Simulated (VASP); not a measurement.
# Atomic motion in the optical modes of TiO₂

Anatase (TiO₂) in the tetragonal space group I4₁/amd. The arrows show how the atoms move in three of the vibrations at the zone centre; half a period later all arrows turn round. Modes computed with PBE in VASP (6 × 6 × 6 k-points), at the computed lattice constants.

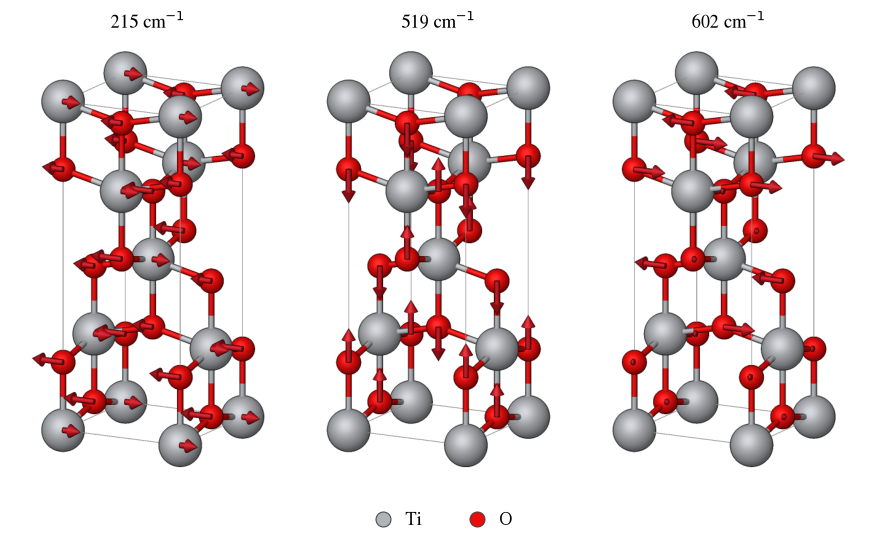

- The mode at 215 cm⁻¹ is twofold, so the motion can also point elsewhere; in it O has 61 % of the kinetic energy.
- The mode at 519 cm⁻¹: the Ti atoms stay at rest and the O atoms move.
- The mode at 602 cm⁻¹ is twofold, so the motion can also point elsewhere; in it the Ti atoms stay at rest and the O atoms move.

Run time: 65 s on 8 MPI ranks of Intel Xeon 6975P-C (Granite Rapids), shared host (VASP, finite displacements, PBE, TiO2, 6 atoms, k-mesh 6×6×6, cutoff 520 eV).
